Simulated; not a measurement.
# CH9NSi2: a spread of methods and bases, part 2 of 2

Gaussian basis; the settings change from run to run.

## 8. wB97X/6-31G*

Set apart from the defaults: charge -1, multiplicity 2, atoms shaken by 0.03 Å, high accuracy, the search for lower states set to full.

Input file in.yaml:

```yaml
crystal:
  periodic: [false, false, false]
  atoms:
    - {symbol: C, position_ang: [-0.293883, 1.231859, -0.769647]}
    - {symbol: N, position_ang: [-0.083895, 0.081118, 0.027154]}
    - {symbol: Si, position_ang: [0.457581, 0.249580, 1.624586]}
    - {symbol: Si, position_ang: [-0.218151, -1.469745, -0.840639]}
    - {symbol: H, position_ang: [-1.077885, 1.108483, -1.548851]}
    - {symbol: H, position_ang: [-0.648418, 2.102207, -0.124143]}
    - {symbol: H, position_ang: [0.605335, 1.632080, -1.257064]}
    - {symbol: H, position_ang: [0.531201, -1.127899, 2.321110]}
    - {symbol: H, position_ang: [-0.470782, 1.119530, 2.356924]}
    - {symbol: H, position_ang: [1.861129, 0.836530, 1.655124]}
    - {symbol: H, position_ang: [-1.527988, -1.534636, -1.588490]}
    - {symbol: H, position_ang: [-0.022380, -2.573173, 0.136556]}
    - {symbol: H, position_ang: [0.854013, -1.527767, -1.963195]}
basis:
  gaussian: {orbitals: "6-31G*"}
total_charge: -1
magnetization: {spin_polarized: true, initial_magnetization: 1}
hamiltonian: {xc: {name: wB97X}}
accuracy: high
scf: {lower_state_search: full}
output: {forces: true}
```

Started as:

```bash
$ dft run in.yaml --threads 4 --pin off --events-out ev --progress --plain --max-ram 10444MiB
```

The program printed (excerpt; [...] marks lines left out):

```text
Functional definition: wB97X
  name "wB97X"
  cite "Chai & Head-Gordon, J. Chem. Phys. 128, 084106 (2008) doi:10.1063/1.2834918"
  cite "Becke, J. Chem. Phys. 107, 8554 (1997) doi:10.1063/1.475007"
[...]
  # The coefficients of nought are those of the uniform gas.
[...]
      + exact_x_lr(omega)
[...]
      + integral(e_c_pw_opposite_spin*poly(b97_u_opposite, 1, cos1, cos2, cos3, cos4))
2076 factors; integrals over basis functions are off by at most 3.6e-9 eV
427 factors; integrals over basis functions are off by at most 2.4e-9 eV
[...]
mean field -18424.81310991 eV, -677.0993930024 hartree, gradient 9.5e-8 eV, S^2 0.753789; 12 other end points of the search recorded, 0 dependent functions left out
[...]
reference -18424.81310774 eV, -677.0993929226 hartree; 26, 25 occupied and 60, 61 virtual orbitals, 2076 factors
Total energy: -18424.81310774 eV, -677.0993929226 hartree
[...]
Atom 3 at    -0.218151    -1.469745    -0.840639 Å, force     0.377749    -0.780682    -1.645479 eV/Å
Atom 4 at    -1.077885     1.108483    -1.548851 Å, force     0.293865    -0.266184     0.226335 eV/Å
Atom 5 at    -0.648418     2.102207    -0.124143 Å, force     0.171281    -0.754622    -0.523608 eV/Å
Atom 6 at     0.605335     1.632080    -1.257064 Å, force     0.245951    -0.202714    -0.249262 eV/Å
Atom 7 at     0.531201    -1.127899     2.321110 Å, force    -0.119985     0.635455    -0.490872 eV/Å
Atom 8 at    -0.470782     1.119530     2.356924 Å, force    -0.198079     0.477722     0.496607 eV/Å
Atom 9 at     1.861129     0.836530     1.655124 Å, force    -0.261135     0.048534     0.293426 eV/Å
Atom 10 at    -1.527988    -1.534636    -1.588490 Å, force     0.048674     0.035708     0.258813 eV/Å
Atom 11 at    -0.022380    -2.573173     0.136556 Å, force    -0.016679     0.103267     0.264077 eV/Å
Atom 12 at     0.854013    -1.527767    -1.963195 Å, force    -0.421523     0.050237     0.608848 eV/Å
Dipole moment:    -0.063191     0.648166     0.106260 e Å
```

Run time: 2.3 min. Hardware: 4 threads of Intel Xeon Platinum 8488C, shared host; peak memory 1.1 GiB.

Largest force 2.735 eV/Å, ⟨S²⟩ 0.754.

## 9. rPW86-PBE/def2-TZVP

Set apart from the defaults: atoms shaken by 0.03 Å, D4 dispersion, the search for lower states set to light.

Input file in.yaml:

```yaml
crystal:
  periodic: [false, false, false]
  atoms:
    - {symbol: C, position_ang: [-0.341429, 1.239432, -0.751286]}
    - {symbol: N, position_ang: [-0.126049, 0.054832, -0.081886]}
    - {symbol: Si, position_ang: [0.508938, 0.250917, 1.634373]}
    - {symbol: Si, position_ang: [-0.140374, -1.541598, -0.861228]}
    - {symbol: H, position_ang: [-1.051263, 1.096930, -1.524059]}
    - {symbol: H, position_ang: [-0.691542, 2.049260, -0.111390]}
    - {symbol: H, position_ang: [0.575954, 1.640685, -1.291253]}
    - {symbol: H, position_ang: [0.547875, -1.151591, 2.263462]}
    - {symbol: H, position_ang: [-0.408186, 1.092242, 2.383117]}
    - {symbol: H, position_ang: [1.857883, 0.900183, 1.652330]}
    - {symbol: H, position_ang: [-1.477920, -1.598099, -1.527253]}
    - {symbol: H, position_ang: [-0.014889, -2.615676, 0.078794]}
    - {symbol: H, position_ang: [0.831945, -1.640322, -1.902406]}
basis:
  gaussian: {orbitals: def2-TZVP}
hamiltonian: {xc: {name: rPW86-PBE}, dispersion: d4}
scf: {lower_state_search: light}
```

Launched as before.

The program printed:

```text
Functional definition: rPW86-PBE
  name "rPW86-PBE"
  cite "Murray, Lee & Langreth, J. Chem. Theory Comput. 5, 2754 (2009) doi:10.1021/ct900365q"
  cite "Perdew, Burke & Ernzerhof, Phys. Rev. Lett. 77, 3865 (1996) doi:10.1103/PhysRevLett.77.3865"
  parent pbe
  exchange = rpw86_x
  correlation = pbe_c
1235 factors; their error is unknown
mean field evaluation 1: about -18438.9454 eV, gradient 8.1e1 eV
mean field evaluation 2: about -18361.2708 eV, gradient 1.7e2 eV
mean field evaluation 4: about -18452.4566 eV, gradient 1.7e1 eV
mean field evaluation 8: about -18453.0236 eV, gradient 1.7e-1 eV
mean field evaluation 16: about -18452.9987 eV, gradient 1.9e-4 eV
mean field -18452.99867132 eV, -678.1351932793 hartree, gradient 6.0e-5 eV, S^2 0.000000; 0 other end points of the search recorded, 0 dependent functions left out
reference -18452.99880622 eV, -678.1351982367 hartree; 25, 25 occupied and 165, 165 virtual orbitals, 1235 factors
Total energy: -18453.33172008 eV, -678.1474325953 hartree
```

Wall time 3.3 s (4 threads of Intel Xeon Platinum 8488C, shared host); peak memory 0.3 GiB.

## 10. PBE0-DH/aug-cc-pVTZ

Input file in.yaml:

```yaml
crystal:
  periodic: [false, false, false]
  atoms:
    - {symbol: C, position_ang: [-0.311085, 1.254296, -0.765493]}
    - {symbol: N, position_ang: [-0.077225, 0.031221, -0.000246]}
    - {symbol: Si, position_ang: [0.489389, 0.221732, 1.618151]}
    - {symbol: Si, position_ang: [-0.188676, -1.459376, -0.861815]}
    - {symbol: H, position_ang: [-1.071306, 1.091313, -1.536035]}
    - {symbol: H, position_ang: [-0.681522, 2.054075, -0.116378]}
    - {symbol: H, position_ang: [0.596983, 1.617203, -1.260908]}
    - {symbol: H, position_ang: [0.550524, -1.115188, 2.257746]}
    - {symbol: H, position_ang: [-0.437825, 1.115757, 2.366636]}
    - {symbol: H, position_ang: [1.840294, 0.851842, 1.676077]}
    - {symbol: H, position_ang: [-1.508538, -1.538559, -1.548044]}
    - {symbol: H, position_ang: [-0.037697, -2.575469, 0.103441]}
    - {symbol: H, position_ang: [0.856983, -1.583648, -1.918433]}
basis:
  gaussian: {orbitals: aug-cc-pVTZ}
hamiltonian: {xc: {name: PBE0-DH}}
output: {forces: true}
```

Launched as before.

The program printed (excerpt; [...] marks lines left out):

```text
Functional definition: PBE0-DH
  name "PBE0-DH"
  cite "Brémond & Adamo, J. Chem. Phys. 135, 024106 (2011) doi:10.1063/1.3604569"
  cite "Perdew, Burke & Ernzerhof, Phys. Rev. Lett. 77, 3865 (1996) doi:10.1103/PhysRevLett.77.3865"
[...]
2203 factors; integrals over basis functions are off by at most 1.2e-3 eV
[...]
mean field -18417.71708930 eV, -676.8386190549 hartree, gradient 4.8e-6 eV, S^2 0.000000; 0 other end points of the search recorded, 0 dependent functions left out
12 core orbitals not correlated: weight in the atoms' cores, before any rotation towards them, 1.000 or more for the frozen orbitals, at most 0.000 for the correlated occupied ones
reference -18417.71712651 eV, -676.8386204223 hartree; 13, 13 occupied and 374, 374 virtual orbitals, 2203 factors
second order -22.10963870 eV of doubles, -0.00000000 eV of singles
[...]
Atom 3 at    -0.188676    -1.459376    -0.861815 Å, force    -0.012888    -0.052854    -0.043856 eV/Å
Atom 4 at    -1.071306     1.091313    -1.536035 Å, force     0.098580     0.013007     0.101624 eV/Å
Atom 5 at    -0.681522     2.054075    -0.116378 Å, force     0.049311    -0.108442    -0.077498 eV/Å
Atom 6 at     0.596983     1.617203    -1.260908 Å, force    -0.119724    -0.055071     0.070250 eV/Å
Atom 7 at     0.550524    -1.115188     2.257746 Å, force    -0.001159     0.044724    -0.020111 eV/Å
Atom 8 at    -0.437825     1.115757     2.366636 Å, force     0.034018    -0.031685    -0.026894 eV/Å
Atom 9 at     1.840294     0.851842     1.676077 Å, force    -0.046267    -0.021765    -0.002677 eV/Å
Atom 10 at    -1.508538    -1.538559    -1.548044 Å, force     0.047351     0.002698     0.024474 eV/Å
Atom 11 at    -0.037697    -2.575469     0.103441 Å, force    -0.004454     0.036081    -0.033238 eV/Å
Atom 12 at     0.856983    -1.583648    -1.918433 Å, force    -0.034601     0.004456     0.037082 eV/Å
Dipole moment:    -0.035066     0.146596    -0.089733 e Å
```

Run time: 39 s. Hardware: 4 threads of Intel Xeon Platinum 8488C, shared host; peak memory 2.2 GiB.

Largest force 0.149 eV/Å, dipole 0.84 D.

## 11. The runs in one table

```
               level  charge  multiplicity  geometry  functions  energy (eV)     time
       LC-wPBE/6-31G       1             2   relaxed         62   -18409.913    1.4 s
    PBEsol/6-31++G**       0             3   relaxed        138   -18371.333    4.6 s
     HF/x2c-TZVPPall       0             1    shaken        272   -18414.077     15 s
CAM-B3LYP/def2-TZVPD       0             1   relaxed        241   -18430.497    7.5 s
   wB97X/aug-cc-pVDZ       0             1   relaxed        181   -18428.479      8 s
      LC-wPBE/STO-3G       0             1   relaxed         37   -18206.844    0.6 s
        wB97X/6-31G*      -1             2    shaken         86   -18424.813  2.3 min
 rPW86-PBE/def2-TZVP       0             1    shaken        190   -18453.332    3.3 s
 PBE0-DH/aug-cc-pVTZ       0             1   relaxed        399   -18420.481     39 s
```

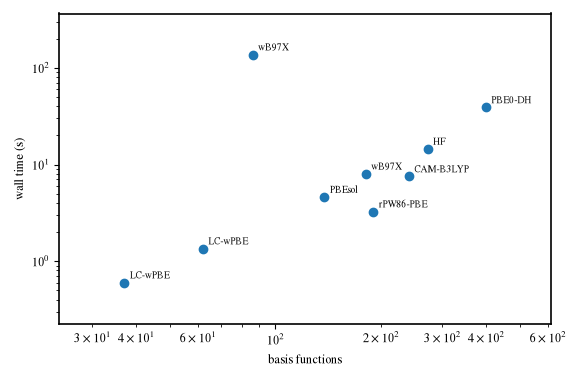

Wall time against the number of basis functions (shared host).

## 12. Summary of results

What follows sums up all 2 parts.

| quantity | value |
| --- | --- |
| runs | 9 |
| quickest | LC-wPBE/STO-3G, 0.6 s |
| slowest | wB97X/6-31G*, 2.3 min |
| spread of total energies, same state and geometry | 223.7 eV |
| dipole, same state and geometry | 0.81 to 0.84 D |

In words: wB97X/6-31G* took 229 times as long as LC-wPBE/STO-3G. The jobs differ in tasks and options as well as level. Total energies at one charge and spin differ by 224 eV between levels, so only differences within one level mean anything. At the PBE0-D4/def2-TZVP geometry and in the same state, the sound runs without point charges leave forces up to 0.71 eV/Å (wB97X/aug-cc-pVDZ).
